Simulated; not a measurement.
# CdPd: a two-dimensional strain map, part 2 of 2

Aim: for CdPd, strain the cell in the xy plane and along z independently.

DFT r2SCAN, scalar-relativistic, plane waves, PAW.

## Step 10: At p = 0.080, q = 0.000

input.yaml reads:

```yaml
crystal:
  lattice:
    - [3.269808, 0.0, 0.0]
    - [0.0, 3.269808, 0.0]
    - [0.0, 0.0, 3.631]
  atoms:
    - { symbol: Cd, position: [0.0, 0.0, 0.0] }
    - { symbol: Pd, position: [0.5, 0.5, 0.5] }
basis:
  ecutwfc: 500
kpoints:
  mp_grid: { grid: [16, 16, 14] }
hamiltonian:
  xc: r2scan
scf:
  occupations: { method: gaussian, width: 0.15 }
output:
  forces: true
  stress: true
  eigenvalues: true
  write_density: true
  write_potential: true
  elf: true
  volumetric_format: npy
```

The run is started by

```console
> dft run input.yaml --threads 1 --pin off --max-ram 2560MiB --backend cpu --events-out ev --progress --plain --runs-dir out
```

The log of the run (excerpt; [...] marks lines left out):

```text
[...]
SCF converged after 8 iterations
Free energy (F): -15254.633680 eV
[...]
E sigma→0 (E₀):  -15254.629148 eV
Entropy (-TS):   -0.009064 eV (-4.532 meV/atom)
Fermi energy:    15.083098 eV
[...]
--- Forces (eV/Å), atoms counted from 1 ---
  atom   1  Cd    -0.00000000     0.00000000     0.00000000
  atom   2  Pd    -0.00000000    -0.00000000     0.00000000
[...]
--- Stress (GPa, compression-positive) ---
      -12.055808       0.000000       0.000000
        0.000000     -12.055808       0.000000
        0.000000       0.000000     -11.586174
  P = ⅓ Tr σ = -11.8993 GPa (-118.993 kbar)
--- Band table (eV; the first three rows and the last of 360) ---
  k-point 0: bands = ["-90.2969", "-71.2037", "-50.4385", "-50.4385", "-50.4209", "-36.1301", "-36.1073", "-36.1073", "5.7642", "5.8919", "6.4432", "6.4432", "6.5378", "7.3351", "12.0635", "12.2321", "13.3666", "13.3666", "13.5083", "19.4378", "22.2422", "22.2422", "24.6041"]
[...]
```

It took 39 s on 1 thread of Arm Neoverse V2, shared host; peak memory 0.6 GiB.

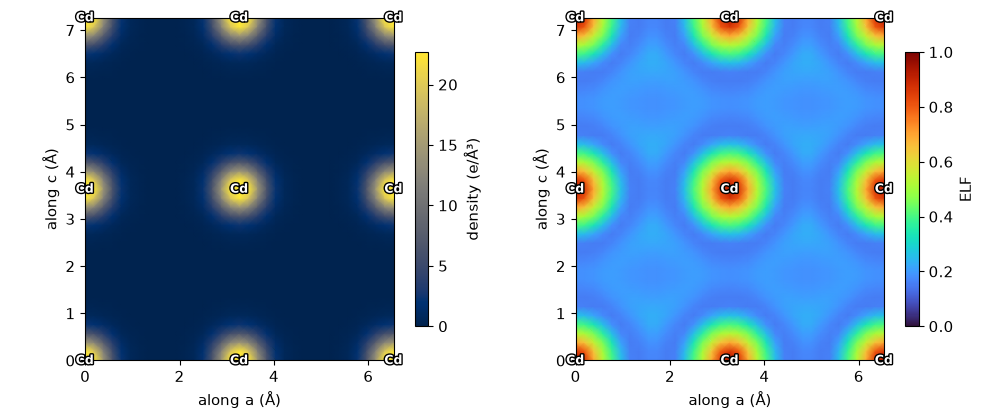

Density (left) and ELF (right) in a lattice plane of the grid's cell (edges 3.27 and 3.63 Å, at 0.000 of the third edge), which holds Cd. Only atoms in the plane are labelled; the density scale stops at 22.69 e/Å³. Both are smooth fields of the valence electrons: close to the nuclei they are not physical.

## Step 11: At p = 0.080, q = 0.080

Changes to input.yaml since step 10:

```diff
@@ -4,3 +4,3 @@
     - [0.0, 3.269808, 0.0]
-    - [0.0, 0.0, 3.631]
+    - [0.0, 0.0, 3.92148]
   atoms:
@@ -20,5 +20 @@
   eigenvalues: true
-  write_density: true
-  write_potential: true
-  elf: true
-  volumetric_format: npy
```

The run is started by

```console
> dft run input.yaml --threads 1 --pin off --max-ram 2560MiB --backend cpu --events-out ev --progress --plain --runs-dir out
```

The log of the run (excerpt; [...] marks lines left out):

```text
Warning: RAYON_NUM_THREADS=1 ignored (pool sized by the plan → 1); use --threads N
[...]
[... 4 set-up lines as earlier in the session ...]
[...]
Crystal: 2 atoms, lattice volume = 41.927 Å³
Basis set: ecut = 500 eV, 1067 PW (Γ), exchange–correlation on 96×96×120 points (64 copies of the dense FFT grid, shifted against one another)
Bands: 23, of which v1, the nominal top of the filled ones, is band 19 counted from 1 (18 counted from 0)
[... 1 set-up line as earlier in the session ...]
Space group: P4/mmm (ITA 123), of the structure as read, at distance tolerance 3.5e-5 Å
k-points: 360 of 3584
[...]
SCF iter   1: F=—  HF=-15254.359793 eV  |F-HF|=—  |Δ(HF+E_count)|=         —  Δρ=1.33e-2  dr2=7.61e-2  dr2_τ=1.35e-2  ethr=1.77e-3  ⟨swp⟩=5.0  Hψ=32926  notcnv=0
[...]
SCF iter   8: F=-15254.368604 eV  HF=-15254.368604 eV  |F-HF|=1.62e-8  |Δ(HF+E_count)|=   2.88e-7  Δρ=8.82e-6  dr2=3.10e-8  dr2_τ=2.06e-9  ethr=2.63e-10  ⟨swp⟩=5.4  Hψ=33235  notcnv=0
[...]
SCF converged after 8 iterations
Free energy (F): -15254.368604 eV
[...]
E sigma→0 (E₀):  -15254.364373 eV
Entropy (-TS):   -0.008462 eV (-4.231 meV/atom)
Fermi energy:    13.614769 eV
[...]
--- Forces (eV/Å), atoms counted from 1 ---
  atom   1  Cd    -0.00000000     0.00000000     0.00000000
  atom   2  Pd     0.00000000     0.00000000     0.00000000
[...]
--- Stress (GPa, compression-positive) ---
      -15.101294       0.000000       0.000000
        0.000000     -15.101294       0.000000
        0.000000       0.000000     -15.435175
  P = ⅓ Tr σ = -15.2126 GPa (-152.126 kbar)
--- Band table (eV; the first three rows and the last of 360) ---
[... band rows left out ...]
[...]
```

Wall time 29 s (1 thread of Arm Neoverse V2, shared host); peak memory 0.64 GiB.

## Step 12: p = -0.080, q = -0.040

Changes to input.yaml since step 11:

```diff
@@ -2,5 +2,5 @@
   lattice:
-    - [3.269808, 0.0, 0.0]
-    - [0.0, 3.269808, 0.0]
-    - [0.0, 0.0, 3.92148]
+    - [2.785392, 0.0, 0.0]
+    - [0.0, 2.785392, 0.0]
+    - [0.0, 0.0, 3.48576]
   atoms:
```

The run is started by

```console
> dft run input.yaml --threads 1 --pin off --max-ram 2560MiB --backend cpu --events-out ev --progress --plain --runs-dir out
```

The log of the run (excerpt; [...] marks lines left out):

```text
[...]
SCF converged after 7 iterations
Free energy (F): -15253.988584 eV
[...]
E sigma→0 (E₀):  -15253.986483 eV
Entropy (-TS):   -0.004201 eV (-2.100 meV/atom)
Fermi energy:    23.947469 eV
[...]
--- Forces (eV/Å), atoms counted from 1 ---
  atom   1  Cd    -0.00000000    -0.00000000     0.00000000
  atom   2  Pd     0.00000000     0.00000000     0.00000000
[...]
--- Stress (GPa, compression-positive) ---
       52.296162       0.000000       0.000000
        0.000000      52.296162       0.000000
        0.000000       0.000000      50.806415
  P = ⅓ Tr σ = 51.7996 GPa (517.996 kbar)
--- Band table (eV; the first three rows and the last of 360) ---
  k-point 0: bands = ["-82.2527", "-63.4051", "-42.3830", "-42.3830", "-42.3688", "-28.4130", "-28.2263", "-28.2263", "12.6300", "12.7275", "13.3611", "14.3591", "14.3591", "14.8612", "18.9607", "19.6860", "21.7002", "21.7002", "22.0784", "26.6560", "33.8760", "33.8761", "34.9363"]
[...]
```

Run time: 22 s. Hardware: 1 thread of Arm Neoverse V2, shared host; peak memory 0.55 GiB.

## Step 13: p = -0.080, q = 0.040

Changes to input.yaml since step 12:

```diff
@@ -4,3 +4,3 @@
     - [0.0, 2.785392, 0.0]
-    - [0.0, 0.0, 3.48576]
+    - [0.0, 0.0, 3.77624]
   atoms:
@@ -20 +20,5 @@
   eigenvalues: true
+  write_density: true
+  write_potential: true
+  elf: true
+  volumetric_format: npy
```

The run is started by

```console
> dft run input.yaml --threads 1 --pin off --max-ram 2560MiB --backend cpu --events-out ev --progress --plain --runs-dir out
```

The log of the run (excerpt; [...] marks lines left out):

```text
[...]
SCF converged after 7 iterations
Free energy (F): -15254.483144 eV
[...]
E sigma→0 (E₀):  -15254.480992 eV
Entropy (-TS):   -0.004303 eV (-2.152 meV/atom)
Fermi energy:    21.586303 eV
[...]
--- Forces (eV/Å), atoms counted from 1 ---
  atom   1  Cd     0.00000000    -0.00000000     0.00000000
  atom   2  Pd     0.00000000    -0.00000000     0.00000000
[...]
--- Stress (GPa, compression-positive) ---
       29.583743       0.000000       0.000000
        0.000000      29.583743       0.000000
        0.000000       0.000000      21.359418
  P = ⅓ Tr σ = 26.8423 GPa (268.423 kbar)
--- Band table (eV; the first three rows and the last of 360) ---
  k-point 0: bands = ["-84.3672", "-65.3310", "-44.4957", "-44.4957", "-44.4625", "-30.3477", "-30.1236", "-30.1236", "10.7172", "10.9415", "11.8053", "12.4023", "12.4023", "12.8499", "17.0026", "17.5815", "19.6695", "19.6695", "20.2117", "23.1077", "30.2615", "32.2257", "32.2257"]
[...]
```

Wall time 29 s (1 thread of Arm Neoverse V2, shared host); peak memory 0.56 GiB.

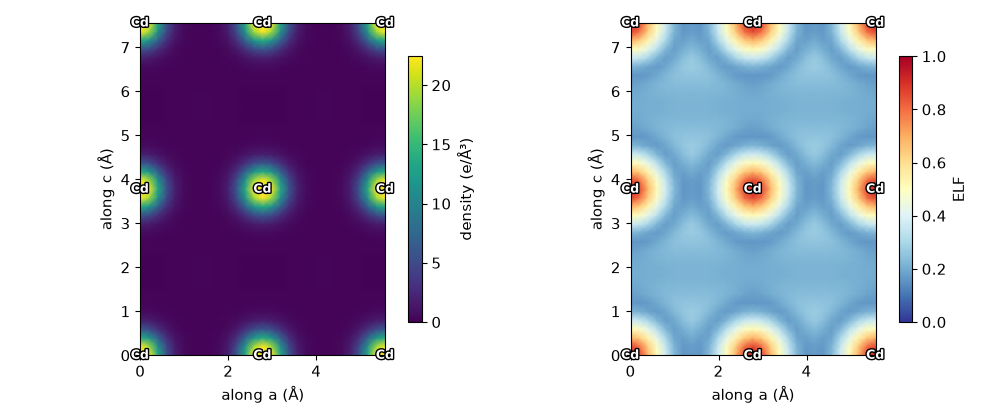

Density (left) and ELF (right) in a lattice plane of the grid's cell (edges 2.79 and 3.78 Å, at 0.000 of the third edge), which holds Cd. Only atoms in the plane are labelled; the density scale stops at 22.44 e/Å³. Both are smooth fields of the valence electrons: close to the nuclei they are not physical.

## Step 14: Point p = -0.040, q = -0.080

Changes to input.yaml since step 13:

```diff
@@ -2,5 +2,5 @@
   lattice:
-    - [2.785392, 0.0, 0.0]
-    - [0.0, 2.785392, 0.0]
-    - [0.0, 0.0, 3.77624]
+    - [2.906496, 0.0, 0.0]
+    - [0.0, 2.906496, 0.0]
+    - [0.0, 0.0, 3.34052]
   atoms:
```

The run is started by

```console
> dft run input.yaml --threads 1 --pin off --max-ram 2560MiB --backend cpu --events-out ev --progress --plain --runs-dir out
```

The log of the run (excerpt; [...] marks lines left out):

```text
[...]
SCF converged after 7 iterations
Free energy (F): -15254.307832 eV
[...]
E sigma→0 (E₀):  -15254.305237 eV
Entropy (-TS):   -0.005189 eV (-2.595 meV/atom)
Fermi energy:    22.762213 eV
[...]
--- Forces (eV/Å), atoms counted from 1 ---
  atom   1  Cd    -0.00000000    -0.00000000     0.00000000
  atom   2  Pd     0.00000000     0.00000000     0.00000000
[...]
--- Stress (GPa, compression-positive) ---
       36.922235       0.000000       0.000000
        0.000000      36.922235       0.000000
        0.000000       0.000000      38.880287
  P = ⅓ Tr σ = 37.5749 GPa (375.749 kbar)
--- Band table (eV; the first three rows and the last of 360) ---
  k-point 0: bands = ["-83.2828", "-64.5317", "-43.4206", "-43.4206", "-43.4076", "-29.4917", "-29.4055", "-29.4055", "11.8574", "11.9626", "12.4446", "13.3095", "13.3095", "13.6359", "18.1951", "18.7071", "20.4701", "20.4701", "20.6785", "26.9420", "31.4458", "31.4458", "34.9915"]
[...]
```

Run time: 29 s. Hardware: 1 thread of Arm Neoverse V2, shared host; peak memory 0.53 GiB.

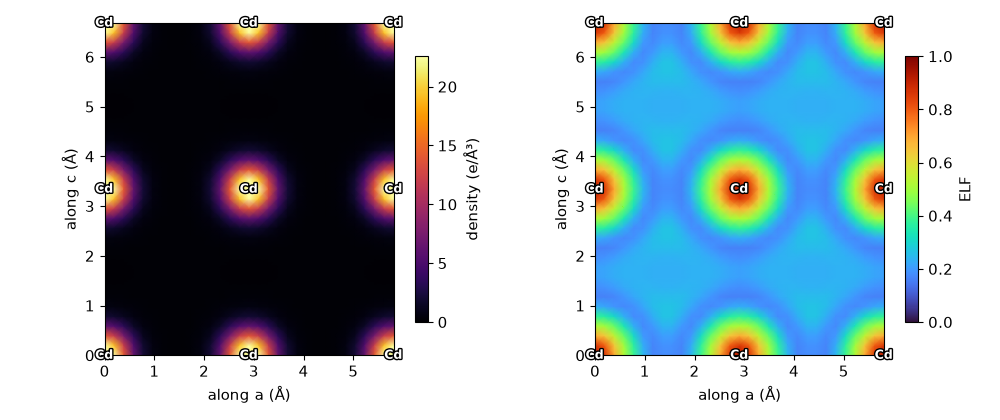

Density (left) and ELF (right) in a lattice plane of the grid's cell (edges 2.91 and 3.34 Å, at 0.000 of the third edge), which holds Cd. Only atoms in the plane are labelled; the density scale stops at 22.58 e/Å³. Both are smooth fields of the valence electrons: close to the nuclei they are not physical.

## Step 15: Results of the scan

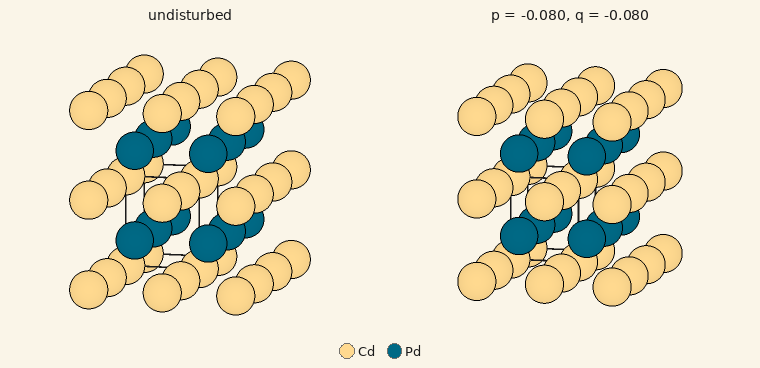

The undisturbed cell and the costliest point of the scan, at one scale, with neighbouring cells.

Energy above the undisturbed cell in meV/atom; points alike by symmetry are filled in, and a dash was not computed:

```csv
p \ q,-0.080,-0.040,0.000,0.040,0.080
-0.080,642.8,431.9,282.3,184.6,129.4
-0.040,272.2,–,–,–,–
0.000,79.3,–,0.0,–,29.9
0.040,–,–,–,–,–
0.080,22.7,–,109.3,–,241.9
```

Pressure in GPa:

| p \ q | -0.080 | -0.040 | 0.000 | 0.040 | 0.080 |
| --- | --- | --- | --- | --- | --- |
| -0.080 | 69.1 | 51.8 | 37.9 | 26.8 | 18.1 |
| -0.040 | 37.6 | – | – | – | – |
| 0.000 | 16.7 | – | 2.1 | – | -6.7 |
| 0.040 | – | – | – | – | – |
| 0.080 | -5.7 | – | -11.9 | – | -15.2 |

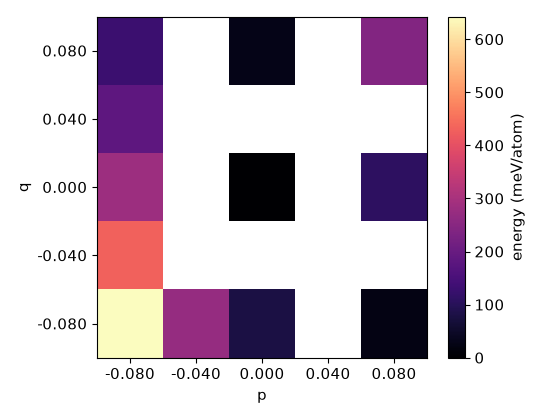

The energy map; blank cells were not computed.

## Step 16: Outcome

The summary covers parts 1 to 2.

| quantity | value |
| --- | --- |
| highest point | 642.8 meV/atom at (p, q) = (-0.080, -0.080) |
| lowest point away from the origin | 22.7 meV/atom at (0.080, -0.080) |

**Reading.** No computed point lies below the origin. At |p| = |q| = 0.080, points where p and q have the same sign cost 442.3 meV/atom on average, those of opposite sign 76.0: stretching in the plane is cheaper with a contraction along z.
